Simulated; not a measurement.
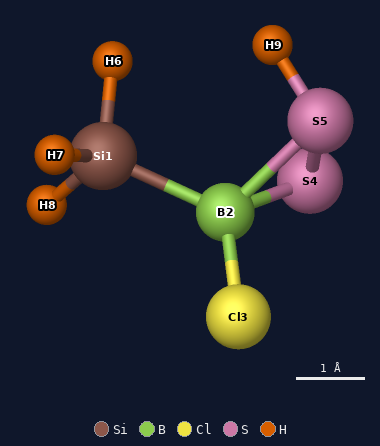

*The starting structure (ball-and-stick view, seen at a tilt; atoms are numbered from 1 in the order of the input).*

Molecular dynamics of BSiH₄S₂Cl (part 1 of 2)

The run: molecular dynamics of BSiH₄S₂Cl. Method and program: RKS revPBE-d4/def2-SVP.

The geometry comes from this level: PBE0-D4/def2-TZVP. Figures and captions count atoms from 1; the log counts them from 0 in places.

## The input
```yaml
crystal:
  periodic: [false, false, false]
  atoms:
    - {symbol: Si, position_ang: [-0.529873, -1.050507, -0.451579]}
    - {symbol: B, position_ang: [0.920158, 0.261704, 0.015256]}
    - {symbol: Cl, position_ang: [2.542731, -0.338131, 0.475327]}
    - {symbol: S, position_ang: [0.771570, 1.999807, -0.698938]}
    - {symbol: S, position_ang: [0.242503, 1.719890, 1.263519]}
    - {symbol: H, position_ang: [-1.844485, -0.339832, -0.484292]}
    - {symbol: H, position_ang: [-0.637049, -2.162302, 0.532972]}
    - {symbol: H, position_ang: [-0.290036, -1.639203, -1.797439]}
    - {symbol: H, position_ang: [-1.087020, 1.502274, 1.128174]}
basis:
  gaussian: {orbitals: def2-SVP}
hamiltonian: {xc: {name: revPBE}, dispersion: d4}
md: {timestep: 1 fs, n_steps: 30, ensemble: nvt_nose_hoover, temperature: 1500, initial_velocities: maxwell_boltzmann, seed: 545}
```

Machine: 4 threads of Arm Neoverse V2, 23 GiB of memory available, shared host.

Launch command:
```bash
dft run in.yaml --threads 4 --pin off --events-out ev --progress --plain --max-ram 10444MiB
```

## Output
```
Functional definition: revPBE
  name "revPBE"
  cite "Zhang & Yang, Phys. Rev. Lett. 80, 890 (1998) doi:10.1103/PhysRevLett.80.890"
  cite "Perdew, Burke & Ernzerhof, Phys. Rev. Lett. 77, 3865 (1996) doi:10.1103/PhysRevLett.77.3865"
  parameter kappa = 1.245
  parameter beta = 0.06672455060314922
  exchange = pbe_x(kappa = kappa, mu = beta*pi^2/3)
  correlation = pbe_c(beta = beta)
1187 factors; their error is unknown
mean field evaluation 1: about -42789.0757 eV, gradient 2.8e1 eV
mean field evaluation 2: about -42784.7093 eV, gradient 4.6e1 eV
mean field evaluation 4: about -42791.7739 eV, gradient 2.9e0 eV
mean field evaluation 8: about -42791.7154 eV, gradient 1.2e-1 eV
mean field evaluation 16: about -42791.7154 eV, gradient 3.1e-5 eV
mean field -42791.71543910 eV, -1572.5665371204 hartree, gradient 3.1e-5 eV, S^2 0.000000; 0 other end points of the search recorded, 0 dependent functions left out
the calculation of the forces begins
reference -42791.71547876 eV, -1572.5665385778 hartree; 36, 36 occupied and 70, 70 virtual orbitals, 1187 factors
md step     0: t =     0.00 fs  T =  1500.0 K  F+E_penalty+E_count = -42792.62139024 eV  E_kin = 1.357230 eV  conserved = -42791.26416025 eV  (27 SCF iters)
these checks for a lower state are left out or cut short: starts, cluster_reference, orbital_swaps, neighbouring_geometries, increment
1187 factors; their error is unknown
mean field -42791.69688769 eV, -1572.5658553686 hartree, gradient 1.1e-5 eV, S^2 0.000000; 0 other end points of the search recorded, 0 dependent functions left out
the calculation of the forces begins
reference -42791.69692763 eV, -1572.5658568364 hartree; 36, 36 occupied and 70, 70 virtual orbitals, 1187 factors
md step     1: t =     1.00 fs  T =  1478.5 K  F+E_penalty+E_count = -42792.60108581 eV  E_kin = 1.337732 eV  conserved = -42791.26335404 eV  (29 SCF iters, 7 dispersion substeps)
[... from here on the SCF iterations and repeated set-up lines of each step are left out, up to the last step ...]
md step     2: t =     2.00 fs  T =  1410.6 K  F+E_penalty+E_count = -42792.53829725 eV  E_kin = 1.276322 eV  conserved = -42791.26198109 eV  (30 SCF iters, 7 dispersion substeps)
md step     3: t =     3.00 fs  T =  1318.2 K  F+E_penalty+E_count = -42792.45372239 eV  E_kin = 1.192769 eV  conserved = -42791.26097874 eV  (30 SCF iters, 7 dispersion substeps)
md step     4: t =     4.00 fs  T =  1218.8 K  F+E_penalty+E_count = -42792.36322064 eV  E_kin = 1.102789 eV  conserved = -42791.26050401 eV  (30 SCF iters, 7 dispersion substeps)
md step     5: t =     5.00 fs  T =  1121.5 K  F+E_penalty+E_count = -42792.27480556 eV  E_kin = 1.014761 eV  conserved = -42791.26019887 eV  (30 SCF iters, 7 dispersion substeps)
md step     6: t =     6.00 fs  T =  1032.1 K  F+E_penalty+E_count = -42792.19340419 eV  E_kin = 0.933865 eV  conserved = -42791.25981840 eV  (30 SCF iters, 7 dispersion substeps)
md step     7: t =     7.00 fs  T =   956.5 K  F+E_penalty+E_count = -42792.12455152 eV  E_kin = 0.865504 eV  conserved = -42791.25949786 eV  (30 SCF iters, 7 dispersion substeps)
md step     8: t =     8.00 fs  T =   899.4 K  F+E_penalty+E_count = -42792.07268430 eV  E_kin = 0.813797 eV  conserved = -42791.25955786 eV  (30 SCF iters, 7 dispersion substeps)
md step     9: t =     9.00 fs  T =   859.3 K  F+E_penalty+E_count = -42792.03666380 eV  E_kin = 0.777484 eV  conserved = -42791.26012319 eV  (30 SCF iters, 7 dispersion substeps)
md step    10: t =    10.00 fs  T =   827.6 K  F+E_penalty+E_count = -42792.00838612 eV  E_kin = 0.748841 eV  conserved = -42791.26081483 eV  (30 SCF iters, 7 dispersion substeps)
md step    11: t =    11.00 fs  T =   795.6 K  F+E_penalty+E_count = -42791.97900807 eV  E_kin = 0.719877 eV  conserved = -42791.26078205 eV  (31 SCF iters, 7 dispersion substeps)
md step    12: t =    12.00 fs  T =   766.9 K  F+E_penalty+E_count = -42791.95133122 eV  E_kin = 0.693910 eV  conserved = -42791.25950498 eV  (31 SCF iters, 7 dispersion substeps)
md step    13: t =    13.00 fs  T =   763.0 K  F+E_penalty+E_count = -42791.94581555 eV  E_kin = 0.690401 eV  conserved = -42791.25799125 eV  (31 SCF iters, 7 dispersion substeps)
md step    14: t =    14.00 fs  T =   806.3 K  F+E_penalty+E_count = -42791.98462038 eV  E_kin = 0.729534 eV  conserved = -42791.25823907 eV  (30 SCF iters, 7 dispersion substeps)
md step    15: t =    15.00 fs  T =   891.6 K  F+E_penalty+E_count = -42792.06352009 eV  E_kin = 0.806769 eV  conserved = -42791.26059738 eV  (30 SCF iters, 7 dispersion substeps)
md step    16: t =    16.00 fs  T =   982.5 K  F+E_penalty+E_count = -42792.14741260 eV  E_kin = 0.888965 eV  conserved = -42791.26313110 eV  (30 SCF iters, 7 dispersion substeps)
md step    17: t =    17.00 fs  T =  1038.1 K  F+E_penalty+E_count = -42792.19769151 eV  E_kin = 0.939317 eV  conserved = -42791.26402393 eV  (29 SCF iters, 7 dispersion substeps)
md step    18: t =    18.00 fs  T =  1042.0 K  F+E_penalty+E_count = -42792.19928672 eV  E_kin = 0.942846 eV  conserved = -42791.26314552 eV  (29 SCF iters, 7 dispersion substeps)
md step    19: t =    19.00 fs  T =  1006.0 K  F+E_penalty+E_count = -42792.16398035 eV  E_kin = 0.910245 eV  conserved = -42791.26153740 eV  (30 SCF iters, 7 dispersion substeps)
md step    20: t =    20.00 fs  T =   955.2 K  F+E_penalty+E_count = -42792.11562904 eV  E_kin = 0.864277 eV  conserved = -42791.26026489 eV  (30 SCF iters, 7 dispersion substeps)
md step    21: t =    21.00 fs  T =   910.9 K  F+E_penalty+E_count = -42792.07390171 eV  E_kin = 0.824201 eV  conserved = -42791.25973539 eV  (29 SCF iters, 7 dispersion substeps)
md step    22: t =    22.00 fs  T =   882.7 K  F+E_penalty+E_count = -42792.04727608 eV  E_kin = 0.798652 eV  conserved = -42791.25980122 eV  (29 SCF iters, 7 dispersion substeps)
md step    23: t =    23.00 fs  T =   869.6 K  F+E_penalty+E_count = -42792.03468723 eV  E_kin = 0.786811 eV  conserved = -42791.26023815 eV  (30 SCF iters, 7 dispersion substeps)
md step    24: t =    24.00 fs  T =   864.0 K  F+E_penalty+E_count = -42792.02905591 eV  E_kin = 0.781733 eV  conserved = -42791.26092601 eV  (29 SCF iters, 7 dispersion substeps)
md step    25: t =    25.00 fs  T =   854.0 K  F+E_penalty+E_count = -42792.01951302 eV  E_kin = 0.772742 eV  conserved = -42791.26167265 eV  (29 SCF iters, 7 dispersion substeps)
md step    26: t =    26.00 fs  T =   827.8 K  F+E_penalty+E_count = -42791.99479468 eV  E_kin = 0.748977 eV  conserved = -42791.26205868 eV  (29 SCF iters, 7 dispersion substeps)
md step    27: t =    27.00 fs  T =   780.2 K  F+E_penalty+E_count = -42791.94993584 eV  E_kin = 0.705933 eV  conserved = -42791.26159382 eV  (29 SCF iters, 7 dispersion substeps)
md step    28: t =    28.00 fs  T =   720.9 K  F+E_penalty+E_count = -42791.89347035 eV  E_kin = 0.652243 eV  conserved = -42791.26014578 eV  (29 SCF iters, 7 dispersion substeps)
md step    29: t =    29.00 fs  T =   674.2 K  F+E_penalty+E_count = -42791.84831506 eV  E_kin = 0.610035 eV  conserved = -42791.25850231 eV  (30 SCF iters, 7 dispersion substeps)
these checks for a lower state are left out or cut short: starts, cluster_reference, orbital_swaps, neighbouring_geometries, increment
1187 factors; their error is unknown
mean field -42790.94239700 eV, -1572.5381283473 hartree, gradient 1.1e-5 eV, S^2 0.000000; 0 other end points of the search recorded, 0 dependent functions left out
the calculation of the forces begins
reference -42790.94243714 eV, -1572.5381298222 hartree; 36, 36 occupied and 70, 70 virtual orbitals, 1187 factors
1187 factors; their error is unknown
mean field evaluation 256: about -42791.0281 eV, gradient 1.1e-1 eV
mean field -42790.94239700 eV, -1572.5381283473 hartree, gradient 1.1e-5 eV, S^2 0.000000; 1 other end points of the search recorded, 0 dependent functions left out
the calculation of the forces begins
reference -42790.94243714 eV, -1572.5381298222 hartree; 36, 36 occupied and 70, 70 virtual orbitals, 1187 factors
md step    30: t =    30.00 fs  T =   665.2 K  F+E_penalty+E_count = -42791.83870862 eV  E_kin = 0.601927 eV  conserved = -42791.25832531 eV  (29 SCF iters, 7 dispersion substeps)
```

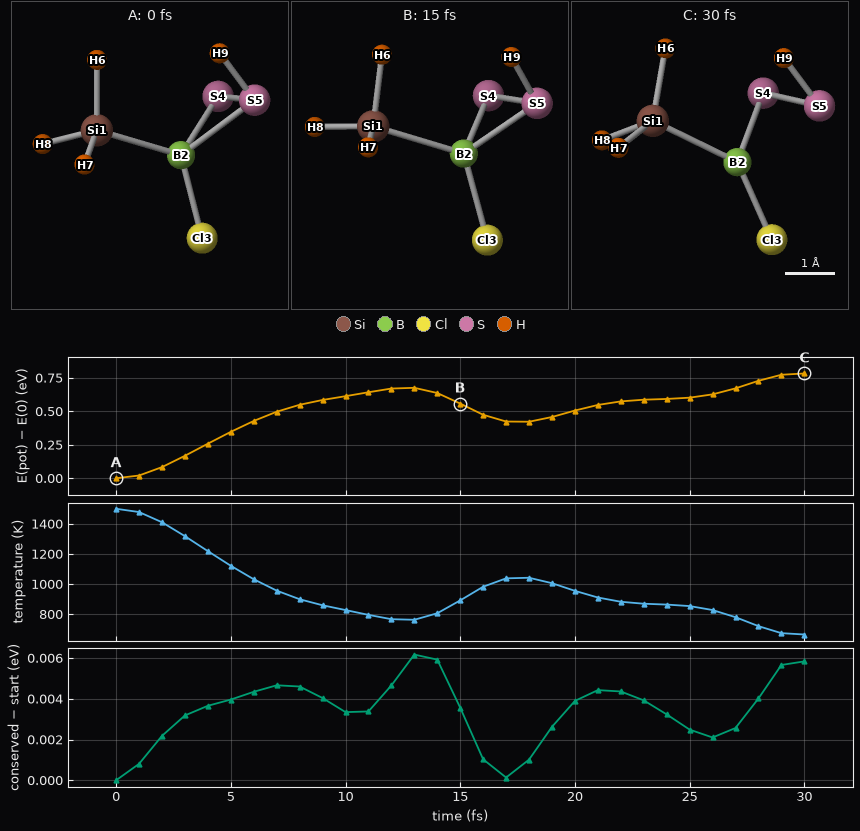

*Frames of the molecular dynamics (ball-and-stick, seen at a tilt) above the curves, on which the letters mark them.*

The trajectory kept here has 31 frames over 30 fs. The temperature starts at 1500 K, ranges from 665 to 1500 K and averages 873 K over the second half. The potential energy ends 0.783 eV above its first value. The conserved quantity stays within 0.0062 eV. After an unweighted best fit of the last frame on the first, the root-mean-square displacement is 0.27 Å, and S4 has moved furthest (0.44 Å).

```
Total energy: -42791.83874876 eV, -1572.5710686668 hartree
Atom 0 at    -0.675998    -0.942188    -0.600655 Å, force     1.170078     1.213499    -0.566599 eV/Å
Atom 1 at     0.965953     0.080166     0.105824 Å, force    -0.590221     1.329919    -0.360205 eV/Å
Atom 2 at     2.654379    -0.221502     0.608186 Å, force    -0.037054    -0.492106    -0.245281 eV/Å
Atom 3 at     0.630506     1.842225    -0.869584 Å, force     0.539978    -0.472444     1.910345 eV/Å
Atom 4 at     0.377354     1.698179     1.415922 Å, force     0.130633    -0.099745    -1.990319 eV/Å
Atom 5 at    -1.772373     0.115966    -0.731888 Å, force     0.062633    -0.557683     0.167842 eV/Å
Atom 6 at    -0.991567    -2.224151    -0.087133 Å, force    -0.872433    -1.429288     1.335095 eV/Å
Atom 7 at    -0.295944    -1.515130    -1.932741 Å, force     0.113280     0.493439    -0.531479 eV/Å
Atom 8 at    -0.947357     1.513980     1.221242 Å, force    -0.516895     0.014410     0.280600 eV/Å
Dipole moment:    -0.341758     0.214683     0.341650 e Å
```

## Trajectory as extended XYZ (Å, eV, eV/Å), 31 frames, from step=0 to step=30
```
9
Properties=species:S:1:pos:R:3:forces:R:3 step=0 time_fs=0.0 energy=-42792.62139 temperature=1500.0
Si   -0.5299   -1.0505   -0.4516    0.1430   0.0963   0.0361
B     0.9202    0.2617    0.0153   -0.0188  -0.1912  -0.0492
Cl    2.5427   -0.3381    0.4753    0.3405  -0.1464   0.0904
S     0.7716    1.9998   -0.6989    0.2248   0.4413  -1.0099
S     0.2425    1.7199    1.2635    0.2243   0.1488   1.0334
H    -1.8445   -0.3398   -0.4843   -0.3075   0.1440  -0.0137
H    -0.6370   -2.1623    0.5330   -0.0454  -0.2591   0.2121
H    -0.2900   -1.6392   -1.7974    0.0354  -0.1467  -0.3019
H    -1.0870    1.5023    1.1282   -0.5963  -0.0871   0.0026
9
Properties=species:S:1:pos:R:3:forces:R:3 step=1 time_fs=1.0 energy=-42792.60109 temperature=1478.5
Si   -0.5332   -1.0480   -0.4626    0.3410  -0.2977   0.6200
B     0.9141    0.2735    0.0254    0.1009  -0.5721  -0.0816
Cl    2.5486   -0.3347    0.4800    0.1719  -0.0743   0.0586
S     0.7675    1.9907   -0.7062    0.1218   0.6145  -0.8891
S     0.2468    1.7177    1.2690    0.4568   0.2321   0.9627
H    -1.8317   -0.3492   -0.4715   -0.6283   0.3716  -0.0479
H    -0.6760   -2.1430    0.5900    0.0842   0.0690  -0.3015
H    -0.3274   -1.6143   -1.8234    0.0815  -0.2290  -0.2327
H    -1.0821    1.5083    1.1726   -0.7297  -0.1142  -0.0884
9
Properties=species:S:1:pos:R:3:forces:R:3 step=2 time_fs=2.0 energy=-42792.53830 temperature=1410.6
Si   -0.5363   -1.0456   -0.4735    0.4430  -0.5760   1.0804
B     0.9081    0.2848    0.0355    0.2149  -0.9421  -0.1188
Cl    2.5545   -0.3313    0.4847    0.0143  -0.0068   0.0302
S     0.7635    1.9818   -0.7137    0.0255   0.7837  -0.7650
S     0.2512    1.7156    1.2748    0.4745   0.2857   0.8647
H    -1.8250   -0.3550   -0.4591   -0.8444   0.5394  -0.0736
H    -0.7142   -2.1231    0.6442    0.2133   0.3007  -0.7538
H    -0.3640   -1.5916   -1.8517    0.1158  -0.2744  -0.1097
H    -1.0842    1.5132    1.2162   -0.6570  -0.1101  -0.1545
9
Properties=species:S:1:pos:R:3:forces:R:3 step=3 time_fs=3.0 energy=-42792.45372 temperature=1318.2
Si   -0.5394   -1.0434   -0.4839    0.3914  -0.6819   1.3920
B     0.9024    0.2952    0.0454    0.3208  -1.2873  -0.1620
Cl    2.5605   -0.3279    0.4894   -0.1304   0.0541   0.0058
S     0.7596    1.9731   -0.7214   -0.0606   0.9425  -0.6379
S     0.2558    1.7136    1.2809    0.3004   0.3148   0.7562
H    -1.8263   -0.3557   -0.4475   -0.8880   0.6110  -0.0969
H    -0.7504   -2.1003    0.6911    0.3271   0.4174  -1.0992
H    -0.3994   -1.5715   -1.8809    0.1428  -0.2890   0.0522
H    -1.0926    1.5171    1.2584   -0.4034  -0.0816  -0.2101
9
Properties=species:S:1:pos:R:3:forces:R:3 step=4 time_fs=4.0 energy=-42792.36322 temperature=1218.8
Si   -0.5423   -1.0414   -0.4939    0.1740  -0.6133   1.5765
B     0.8969    0.3045    0.0552    0.4169  -1.5953  -0.2128
Cl    2.5664   -0.3245    0.4942   -0.2613   0.1073  -0.0147
S     0.7555    1.9647   -0.7293   -0.1346   1.0847  -0.5079
S     0.2605    1.7117    1.2872    0.0199   0.3322   0.6513
H    -1.8362   -0.3505   -0.4367   -0.7435   0.5783  -0.1258
H    -0.7834   -2.0736    0.7275    0.4171   0.4325  -1.3285
H    -0.4335   -1.5542   -1.9097    0.1666  -0.2835   0.2291
H    -1.1049    1.5202    1.2985   -0.0551  -0.0430  -0.2672
9
Properties=species:S:1:pos:R:3:forces:R:3 step=5 time_fs=5.0 energy=-42792.27481 temperature=1121.5
Si   -0.5451   -1.0396   -0.5033   -0.1634  -0.4068   1.6706
B     0.8918    0.3123    0.0649    0.5018  -1.8560  -0.2727
Cl    2.5722   -0.3210    0.4989   -0.3781   0.1520  -0.0315
S     0.7515    1.9567   -0.7374   -0.1956   1.2043  -0.3746
S     0.2652    1.7099    1.2937   -0.2695   0.3500   0.5555
H    -1.8531   -0.3398   -0.4272   -0.4566   0.4657  -0.1646
H    -0.8124   -2.0426    0.7512    0.4802   0.3676  -1.4499
H    -0.4660   -1.5396   -1.9363    0.1906  -0.2688   0.3960
H    -1.1176    1.5229    1.3360    0.2907  -0.0080  -0.3287
9
Properties=species:S:1:pos:R:3:forces:R:3 step=6 time_fs=6.0 energy=-42792.19340 temperature=1032.1
Si   -0.5480   -1.0380   -0.5122   -0.5409  -0.1123   1.7016
B     0.8871    0.3185    0.0742    0.5745  -2.0618  -0.3431
Cl    2.5779   -0.3175    0.5036   -0.4811   0.1880  -0.0447
S     0.7474    1.9490   -0.7456   -0.2437   1.2958  -0.2382
S     0.2698    1.7082    1.3004   -0.4963   0.3744   0.4666
H    -1.8744   -0.3246   -0.4193   -0.1069   0.3143  -0.2106
H    -0.8368   -2.0082    0.7610    0.5147   0.2399  -1.4728
H    -0.4967   -1.5276   -1.9591    0.2160  -0.2536   0.5320
H    -1.1276    1.5255    1.3705    0.5636   0.0153  -0.3908
9
Properties=species:S:1:pos:R:3:forces:R:3 step=7 time_fs=7.0 energy=-42792.12455 temperature=956.5
Si   -0.5511   -1.0364   -0.5205   -0.8811   0.2320   1.6765
B     0.8830    0.3229    0.0833    0.6348  -2.2084  -0.4239
Cl    2.5835   -0.3140    0.5083   -0.5709   0.2154  -0.0549
S     0.7432    1.9417   -0.7538   -0.2796   1.3557  -0.0985
S     0.2742    1.7066    1.3072   -0.6220   0.4068   0.3796
H    -1.8968   -0.3064   -0.4133    0.2312   0.1622  -0.2574
H    -0.8563   -1.9714    0.7567    0.5181   0.0555  -1.3965
H    -0.5253   -1.5180   -1.9768    0.2427  -0.2433   0.6221
H    -1.1322    1.5283    1.4011    0.7268   0.0242  -0.4468
9
Properties=species:S:1:pos:R:3:forces:R:3 step=8 time_fs=8.0 energy=-42792.07268 temperature=899.4
Si   -0.5544   -1.0347   -0.5282   -1.1306   0.6095   1.5831
B     0.8794    0.3253    0.0920    0.6836  -2.2936  -0.5135
Cl    2.5889   -0.3104    0.5130   -0.6481   0.2347  -0.0627
S     0.7389    1.9348   -0.7621   -0.3045   1.3823   0.0446
S     0.2785    1.7052    1.3141   -0.6309   0.4452   0.2886
H    -1.9169   -0.2867   -0.4098    0.5098   0.0337  -0.2979
H    -0.8708   -1.9341    0.7390    0.4847  -0.1894  -1.2077
H    -0.5516   -1.5107   -1.9885    0.2698  -0.2410   0.6563
H    -1.1299    1.5312    1.4275    0.7661   0.0187  -0.4908
```

Time and hardware: the run behind this (9 atoms in its input) took 36 s (wall time) on 4 threads of Arm Neoverse V2. The machine was shared, and the program was a development build.
